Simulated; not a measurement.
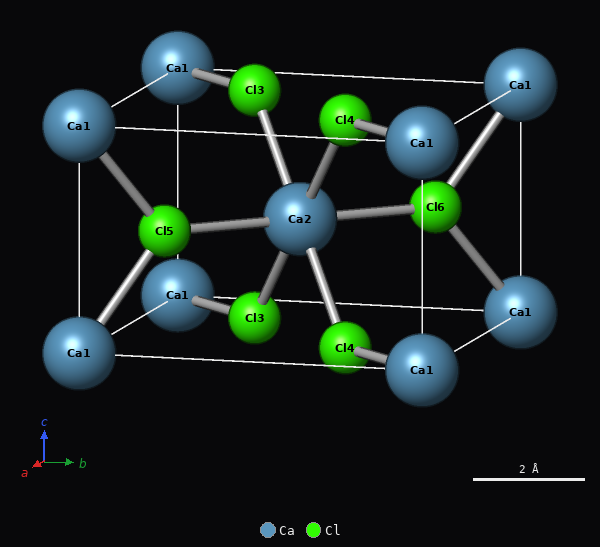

The structure as given in the input (ball-and-stick view of the cell of the calculation, seen slightly off an axis; atoms are numbered from 1 in the order of the input). An atom can appear more than once, as a periodic image. Near neighbours in the periodic cell (some may lie outside the picture): Ca has 6 Cl at 2.76 to 2.77 Å; Cl has 3 Ca at 2.76 to 2.77 Å.

# Geometry relaxation, with input and output: CaCl₂ (part 1 of 3)

CaCl₂ (Pnnm, 6 atoms in the cell), computed with DFT, PBEsol, plane waves, PAW, no spin polarisation.

The structure derives from an entry of the Crystallography Open Database. The geometry comes from this level: PBE. Figures and captions count atoms from 1; the log counts them from 0 in places.

## Input file
```yaml
crystal:
  lattice:
    - [6.4277169172, 0.0, 0.0]
    - [0.0, 6.4826787056, 0.0]
    - [0.0, 0.0, 4.1949499478]
  atoms:
    - { symbol: Ca, position: [0.0, 0.0, 0.0] }
    - { symbol: Ca, position: [0.5, 0.5, 0.5] }
    - { symbol: Cl, position: [0.297664367, 0.3096647719, 0.0] }
    - { symbol: Cl, position: [0.702335633, 0.6903352281, 0.0] }
    - { symbol: Cl, position: [0.797664367, 0.1903352281, 0.5] }
    - { symbol: Cl, position: [0.202335633, 0.8096647719, 0.5] }
kpoints:
  mp_grid: { grid: [4, 4, 6] }
hamiltonian:
  xc: pbesol
scf:
  occupations: { method: fermi_dirac, width: 0.02 }
relax:
  f_tol: 0.005
  cell: {}
```

Hardware: 2 threads of AMD EPYC (Zen 3), 288 GiB of memory available, shared host.

Command:
```bash
dft run input.yaml --threads 2 --pin off --max-ram 20275MiB --backend cpu --events-out ev --progress --plain --runs-dir out
```

## Log
```
Engine: dft, x86_64-unknown-linux-gnu
Pseudopotentials: kind: paw
Pseudopotential: Ca, paw, valence charge 10, recommended cutoff 420 eV (normal), Ca.paw
Pseudopotential: Cl, paw, valence charge 7, recommended cutoff 420 eV (normal), Cl.paw
Functional definition: PBEsol
  exchange = pbesol_x
  correlation = pbesol_c
Crystal: 6 atoms, lattice volume = 174.799 Å³
Basis set: ecut = 420 eV, 3375 PW (Γ), exchange–correlation on 90×90×60 points (8 copies of the dense FFT grid, shifted against one another)
Bands: 30, of which v1, the nominal top of the filled ones, is band 24 counted from 1 (23 counted from 0)
Symmetry: 8 space group operations
Space group: Pnnm (ITA 58), of the structure as read, at distance tolerance 5.6e-5 Å
k-points: 36 of 96
Non-local potential: Ca, projectors of the file, l = 0: 3, l = 1: 2, l = 2: 2
Non-local potential: Cl, projectors of the file, l = 0: 2, l = 1: 2, l = 2: 2
PAW form: soft (Blöchl's): semilocal exchange-correlation on the pseudo side does not see the compensation charge
PAW frozen core: Ca, regenerated for the run's functional, and the local potential with it (the file was generated under x = pbe(κ = 0.804, μ = 0.2195149727645171), c = pbe(β = 0.06672455060314922))
PAW frozen core: Cl, regenerated for the run's functional, and the local potential with it (the file was generated under x = pbe(κ = 0.804, μ = 0.2195149727645171), c = pbe(β = 0.06672455060314922))
PAW one-centre angular grid: Ca, 110 points (default); XC on 64 Gauss nodes
PAW one-centre angular grid: Cl, 110 points (default); XC on 64 Gauss nodes
Initial density: superposition of atomic densities (neutral atoms: chi_scale 0, normalization atom), corrected by the library's trained network
Initial wavefunctions: pseudopotential atomic-orbital guess
Functional: x = pbesol(κ = 0.804, μ = 0.12345679012345678), c = pbesol(β = 0.046)
SCF iter   1: F=—  HF=-7845.064144 eV  |F-HF|=—  |Δ(HF+E_count)|=         —  Δρ=3.40e-3  dr2=2.94e-2  ethr=1.77e-3  ⟨swp⟩=10.4  Hψ=6286  notcnv=0
preconditioner: auto → Resta (q_TF=auto, 2.200 Å⁻¹)  ε∞=3.4  [insulator: Δε(μ)=5.139 eV  Ē_g=10.198 eV  σ=0.020 eV  W_gap=1.00  n_scr=38 (ndim 8)  ℏωp=15.9 eV  f_vac=0.101  D(μ)=0.00/eV (n_scr^D=0)  ε∞_Penn≈3.4]
SCF iter   2: F=—  HF=-7845.056746 eV  |F-HF|=—  |Δ(HF+E_count)|=   7.40e-3  Δρ=1.47e-3  dr2=5.32e-3  ethr=6.13e-5  ⟨swp⟩=2.3  Hψ=1955  notcnv=0  defer=66
SCF iter   3: F=—  HF=-7845.055870 eV  |F-HF|=—  |Δ(HF+E_count)|=   8.76e-4  Δρ=3.99e-4  dr2=1.81e-4  ethr=1.11e-5  ⟨swp⟩=2.0  Hψ=1689  notcnv=0  defer=66
SCF iter   4: F=—  HF=-7845.056002 eV  |F-HF|=—  |Δ(HF+E_count)|=   1.32e-4  Δρ=1.34e-4  dr2=5.99e-5  ethr=3.78e-7  ⟨swp⟩=2.0  Hψ=1583  notcnv=0  defer=66
SCF iter   5: F=—  HF=-7845.056001 eV  |F-HF|=—  |Δ(HF+E_count)|=   1.40e-6  Δρ=2.81e-5  dr2=2.15e-6  ethr=1.25e-7  ⟨swp⟩=2.0  Hψ=1450  notcnv=0  defer=66
SCF iter   6: F=—  HF=-7845.056004 eV  |F-HF|=—  |Δ(HF+E_count)|=   3.30e-6  Δρ=8.97e-6  dr2=2.00e-7  ethr=4.47e-9  ⟨swp⟩=2.0  Hψ=1592  notcnv=0  defer=66
SCF iter   7: F=-7845.056004 eV  HF=-7845.056004 eV  |F-HF|=2.57e-9  |Δ(HF+E_count)|=   1.14e-7  Δρ=1.86e-6  dr2=1.21e-8  ethr=2.08e-10  ⟨swp⟩=4.1  Hψ=3376  notcnv=0
SCF 1 converged in 7 iterations: F = -7845.056004 eV  dr2 = 1.21e-8
  greatest PAW one-centre occupation: 0.995 electrons in one spin orbital (limit 2), on the Ca atom at site 1 (counted from 0), in its partial waves of l = 0
relax step   1: F+E_penalty+E_count = -7845.05600408 eV  Δ(F+E_penalty+E_count) = +0.000e0 eV  max|allowed force component| = 3.624e-2 eV/Å  Δτ_max = 0.0000 Å  P = -1.598 GPa  Ω = 174.799 Å³  (7 SCF iters, dr2 threshold 1.00e-7 eV, accepted)
Crystal: 6 atoms, lattice volume = 166.245 Å³
Basis set: ecut = 420 eV, 3297 PW (Γ), exchange–correlation on 90×90×60 points (8 copies of the dense FFT grid, shifted against one another)
Initial density: handed on by an earlier stage of this run
Initial wavefunctions: those handed on with the density
iter 1 solved again at ethr=5.89e-5 eV; its pass at ethr=3.10e-3 eV (dr2=2.83e-2 eV) is discarded
SCF iter   1: F=—  HF=-7845.112572 eV  |F-HF|=—  |Δ(HF+E_count)|=         —  Δρ=2.53e-3  dr2=2.97e-2  ethr=5.89e-5  ⟨swp⟩=1.4  Hψ=5961  notcnv=0
preconditioner: auto → Resta (q_TF=auto, 2.218 Å⁻¹)  ε∞=2.7  [insulator: Δε(μ)=5.101 eV  Ē_g=14.512 eV  σ=0.020 eV  W_gap=1.00  n_scr=34 (ndim 8)  ℏωp=19.1 eV  f_vac=0.069  D(μ)=0.00/eV (n_scr^D=0)  ε∞_Penn≈2.7]
SCF iter   2: F=—  HF=-7845.102105 eV  |F-HF|=—  |Δ(HF+E_count)|=   1.05e-2  Δρ=1.21e-3  dr2=6.78e-3  ethr=5.89e-5  ⟨swp⟩=3.2  Hψ=1945  notcnv=0
SCF iter   3: F=—  HF=-7845.099467 eV  |F-HF|=—  |Δ(HF+E_count)|=   2.64e-3  Δρ=3.63e-4  dr2=5.41e-4  ethr=1.41e-5  ⟨swp⟩=3.2  Hψ=2013  notcnv=0
SCF iter   4: F=—  HF=-7845.099445 eV  |F-HF|=—  |Δ(HF+E_count)|=   2.25e-5  Δρ=8.81e-5  dr2=1.99e-5  ethr=1.13e-6  ⟨swp⟩=2.6  Hψ=1913  notcnv=0
SCF iter   5: F=—  HF=-7845.099472 eV  |F-HF|=—  |Δ(HF+E_count)|=   2.74e-5  Δρ=2.20e-5  dr2=1.05e-6  ethr=4.14e-8  ⟨swp⟩=2.0  Hψ=1530  notcnv=0
SCF iter   6: F=-7845.099475 eV  HF=-7845.099475 eV  |F-HF|=1.27e-7  |Δ(HF+E_count)|=   2.79e-6  Δρ=4.11e-6  dr2=3.86e-8  ethr=1.25e-9  ⟨swp⟩=4.1  Hψ=3446  notcnv=0
SCF 2 converged in 6 iterations: F = -7845.099475 eV  dr2 = 3.86e-8
  greatest PAW one-centre occupation: 0.996 electrons in one spin orbital (limit 2), on the Ca atom at site 1 (counted from 0), in its partial waves of l = 0
relax step   2: F+E_penalty+E_count = -7845.09947504 eV  Δ(F+E_penalty+E_count) = -4.347e-2 eV  max|allowed force component| = 2.548e-2 eV/Å  Δτ_max = 0.0038 Å  P = +0.047 GPa  Ω = 166.245 Å³  energy of the carried Pulay correction = +6.531e-5 eV  (6 SCF iters, dr2 threshold 6.00e-7 eV, accepted)
Crystal: 6 atoms, lattice volume = 166.304 Å³
iter 1 solved again at ethr=2.02e-7 eV; its pass at ethr=3.10e-3 eV (dr2=9.67e-5 eV) is discarded
SCF iter   1: F=—  HF=-7845.099883 eV  |F-HF|=—  |Δ(HF+E_count)|=         —  Δρ=2.54e-4  dr2=8.07e-5  ethr=2.02e-7  ⟨swp⟩=2.8  Hψ=5881  notcnv=0
preconditioner: auto → Resta (q_TF=auto, 2.218 Å⁻¹)  ε∞=2.7  [insulator: Δε(μ)=5.250 eV  Ē_g=14.587 eV  σ=0.020 eV  W_gap=1.00  n_scr=34 (ndim 8)  ℏωp=19.1 eV  f_vac=0.077  D(μ)=0.00/eV (n_scr^D=0)  ε∞_Penn≈2.7]
SCF iter   2: F=—  HF=-7845.099881 eV  |F-HF|=—  |Δ(HF+E_count)|=   1.97e-6  Δρ=1.38e-4  dr2=2.43e-5  ethr=1.68e-7  ⟨swp⟩=2.1  Hψ=1514  notcnv=0
SCF iter   3: F=—  HF=-7845.099879 eV  |F-HF|=—  |Δ(HF+E_count)|=   2.32e-6  Δρ=1.68e-5  dr2=5.86e-7  ethr=5.07e-8  ⟨swp⟩=2.0  Hψ=1924  notcnv=0
SCF iter   4: F=-7845.099879 eV  HF=-7845.099879 eV  |F-HF|=3.27e-8  |Δ(HF+E_count)|=   2.07e-7  Δρ=4.39e-6  dr2=3.32e-8  ethr=8.46e-11  ⟨swp⟩=3.0  Hψ=4659  notcnv=0
SCF 3 converged in 4 iterations: F = -7845.099879 eV  dr2 = 3.32e-8
relax step   3: F+E_penalty+E_count = -7845.09987882 eV  Δ(F+E_penalty+E_count) = -4.038e-4 eV  max|allowed force component| = 5.279e-3 eV/Å  Δτ_max = 0.0082 Å  P = +0.001 GPa  Ω = 166.304 Å³  energy of the carried Pulay correction = +6.485e-5 eV  (4 SCF iters, dr2 threshold 4.06e-8 eV, accepted)
Crystal: 6 atoms, lattice volume = 166.317 Å³
iter 1 solved again at ethr=2.43e-8 eV; its pass at ethr=3.10e-3 eV (dr2=1.17e-5 eV) is discarded
SCF iter   1: F=—  HF=-7845.099938 eV  |F-HF|=—  |Δ(HF+E_count)|=         —  Δρ=9.50e-5  dr2=9.79e-6  ethr=2.43e-8  ⟨swp⟩=3.8  Hψ=6555  notcnv=0
preconditioner: auto → Resta (q_TF=auto, 2.218 Å⁻¹)  ε∞=2.7  [insulator: Δε(μ)=5.249 eV  Ē_g=14.585 eV  σ=0.020 eV  W_gap=1.00  n_scr=34 (ndim 8)  ℏωp=19.1 eV  f_vac=0.076  D(μ)=0.00/eV (n_scr^D=0)  ε∞_Penn≈2.7]
SCF iter   2: F=—  HF=-7845.099942 eV  |F-HF|=—  |Δ(HF+E_count)|=   4.20e-6  Δρ=4.29e-5  dr2=1.56e-6  ethr=2.04e-8  ⟨swp⟩=2.0  Hψ=1508  notcnv=0
SCF iter   3: F=—  HF=-7845.099941 eV  |F-HF|=—  |Δ(HF+E_count)|=   1.32e-6  Δρ=9.90e-6  dr2=1.14e-7  ethr=3.26e-9  ⟨swp⟩=2.0  Hψ=1512  notcnv=0
SCF iter   4: F=-7845.099941 eV  HF=-7845.099941 eV  |F-HF|=2.00e-9  |Δ(HF+E_count)|=   9.96e-8  Δρ=1.05e-6  dr2=1.62e-9  ethr=3.63e-12  ⟨swp⟩=3.2  Hψ=4427  notcnv=0
SCF 4 converged in 4 iterations: F = -7845.099941 eV  dr2 = 1.62e-9
relax step   4: F+E_penalty+E_count = -7845.09994103 eV  Δ(F+E_penalty+E_count) = -6.221e-5 eV  max|allowed force component| = 2.832e-3 eV/Å  Δτ_max = 0.0031 Å  P = -0.003 GPa  Ω = 166.317 Å³  energy of the carried Pulay correction = +6.475e-5 eV  (4 SCF iters, dr2 threshold 1.74e-9 eV, accepted)
Crystal: 6 atoms, lattice volume = 166.237 Å³
Basis set: ecut = 420 eV, 3289 PW (Γ), exchange–correlation on 90×90×60 points (8 copies of the dense FFT grid, shifted against one another)
iter 1 solved again at ethr=8.85e-7 eV; its pass at ethr=3.10e-3 eV (dr2=4.25e-4 eV) is discarded
SCF iter   1: F=—  HF=-7845.100261 eV  |F-HF|=—  |Δ(HF+E_count)|=         —  Δρ=6.30e-4  dr2=4.45e-4  ethr=8.85e-7  ⟨swp⟩=2.2  Hψ=5992  notcnv=0
preconditioner: auto → Resta (q_TF=auto, 2.218 Å⁻¹)  ε∞=2.7  [insulator: Δε(μ)=5.258 eV  Ē_g=14.584 eV  σ=0.020 eV  W_gap=1.00  n_scr=34 (ndim 8)  ℏωp=19.1 eV  f_vac=0.077  D(μ)=0.00/eV (n_scr^D=0)  ε∞_Penn≈2.7]
SCF iter   2: F=—  HF=-7845.100197 eV  |F-HF|=—  |Δ(HF+E_count)|=   6.36e-5  Δρ=2.79e-4  dr2=6.81e-5  ethr=8.85e-7  ⟨swp⟩=2.0  Hψ=1512  notcnv=0
SCF iter   3: F=—  HF=-7845.100219 eV  |F-HF|=—  |Δ(HF+E_count)|=   2.16e-5  Δρ=6.59e-5  dr2=4.84e-6  ethr=1.42e-7  ⟨swp⟩=2.0  Hψ=1512  notcnv=0
SCF iter   4: F=—  HF=-7845.100223 eV  |F-HF|=—  |Δ(HF+E_count)|=   4.04e-6  Δρ=6.41e-6  dr2=5.60e-8  ethr=1.01e-8  ⟨swp⟩=2.0  Hψ=1510  notcnv=0
SCF iter   5: F=—  HF=-7845.100218 eV  |F-HF|=—  |Δ(HF+E_count)|=   4.96e-6  Δρ=1.15e-6  dr2=2.97e-9  ethr=1.17e-10  ⟨swp⟩=2.0  Hψ=1533  notcnv=0
SCF iter   6: F=—  HF=-7845.100218 eV  |F-HF|=—  |Δ(HF+E_count)|=   5.33e-9  Δρ=4.02e-7  dr2=4.17e-10  ethr=6.18e-12  ⟨swp⟩=2.0  Hψ=1649  notcnv=0
SCF iter   7: F=-7845.100218 eV  HF=-7845.100218 eV  |F-HF|=3.09e-11  |Δ(HF+E_count)|=  5.13e-10  Δρ=1.18e-7  dr2=3.04e-11  ethr=1.00e-12  ⟨swp⟩=5.0  Hψ=3943  notcnv=0
SCF 5 converged in 7 iterations: F = -7845.100218 eV  dr2 = 3.04e-11
relax step   5: F+E_penalty+E_count = -7845.10021793 eV  Δ(F+E_penalty+E_count) = -2.769e-4 eV  max|allowed force component| = 5.261e-3 eV/Å  Δτ_max = 0.0226 Å  P = -0.010 GPa  Ω = 166.237 Å³  energy of the carried Pulay correction = +6.538e-5 eV  (7 SCF iters, accepted)
Crystal: 6 atoms, lattice volume = 165.399 Å³
Basis set: ecut = 420 eV, 3257 PW (Γ), exchange–correlation on 90×90×60 points (8 copies of the dense FFT grid, shifted against one another)
iter 1 solved again at ethr=6.99e-5 eV; its pass at ethr=3.10e-3 eV (dr2=3.36e-2 eV) is discarded
SCF iter   1: F=—  HF=-7845.102491 eV  |F-HF|=—  |Δ(HF+E_count)|=         —  Δρ=5.35e-3  dr2=3.28e-2  ethr=6.99e-5  ⟨swp⟩=1.8  Hψ=6369  notcnv=0
preconditioner: auto → Resta (q_TF=auto, 2.220 Å⁻¹)  ε∞=2.7  [insulator: Δε(μ)=5.368 eV  Ē_g=14.556 eV  σ=0.020 eV  W_gap=1.00  n_scr=34 (ndim 8)  ℏωp=19.2 eV  f_vac=0.056  D(μ)=0.00/eV (n_scr^D=0)  ε∞_Penn≈2.7]
SCF iter   2: F=—  HF=-7845.098116 eV  |F-HF|=—  |Δ(HF+E_count)|=   4.38e-3  Δρ=2.35e-3  dr2=4.96e-3  ethr=6.83e-5  ⟨swp⟩=2.0  Hψ=1688  notcnv=0
SCF iter   3: F=—  HF=-7845.099590 eV  |F-HF|=—  |Δ(HF+E_count)|=   1.47e-3  Δρ=5.74e-4  dr2=3.55e-4  ethr=1.03e-5  ⟨swp⟩=2.0  Hψ=1677  notcnv=0
SCF iter   4: F=—  HF=-7845.099918 eV  |F-HF|=—  |Δ(HF+E_count)|=   3.28e-4  Δρ=7.30e-5  dr2=1.06e-5  ethr=7.39e-7  ⟨swp⟩=2.0  Hψ=1509  notcnv=0
SCF iter   5: F=—  HF=-7845.099921 eV  |F-HF|=—  |Δ(HF+E_count)|=   2.73e-6  Δρ=2.46e-5  dr2=9.22e-7  ethr=2.20e-8  ⟨swp⟩=2.0  Hψ=1648  notcnv=0
SCF iter   6: F=—  HF=-7845.099926 eV  |F-HF|=—  |Δ(HF+E_count)|=   5.63e-6  Δρ=4.10e-6  dr2=5.20e-8  ethr=1.92e-9  ⟨swp⟩=2.0  Hψ=1532  notcnv=0
SCF iter   7: F=—  HF=-7845.099927 eV  |F-HF|=—  |Δ(HF+E_count)|=   1.58e-7  Δρ=8.04e-7  dr2=1.90e-9  ethr=1.08e-10  ⟨swp⟩=2.0  Hψ=1633  notcnv=0
SCF iter   8: F=-7845.099927 eV  HF=-7845.099927 eV  |F-HF|=1.15e-10  |Δ(HF+E_count)|=   5.84e-9  Δρ=2.00e-7  dr2=8.77e-11  ethr=3.60e-12  ⟨swp⟩=4.0  Hψ=3469  notcnv=0
SCF 6 converged in 8 iterations: F = -7845.099927 eV  dr2 = 8.77e-11
relax step   6: F+E_penalty+E_count = -7845.09992666 eV  Δ(F+E_penalty+E_count) = +2.913e-4 eV  max|allowed force component| = 1.867e-2 eV/Å  Δτ_max = 0.1985 Å  P = -0.305 GPa  Ω = 165.399 Å³  energy of the carried Pulay correction = +7.195e-5 eV  (8 SCF iters, dr2 threshold 1.73e-9 eV, rejected (line search))
Crystal: 6 atoms, lattice volume = 165.644 Å³
Basis set: ecut = 420 eV, 3265 PW (Γ), exchange–correlation on 90×90×60 points (8 copies of the dense FFT grid, shifted against one another)
iter 1 solved again at ethr=3.36e-5 eV; its pass at ethr=3.10e-3 eV (dr2=1.61e-2 eV) is discarded
```

Run time: the PBEsol relaxation behind this (6 atoms in its input) took 37 s of wall time on 2 threads of AMD EPYC 7R13 (Zen 3). The machine was shared with other jobs. The program was a development build.
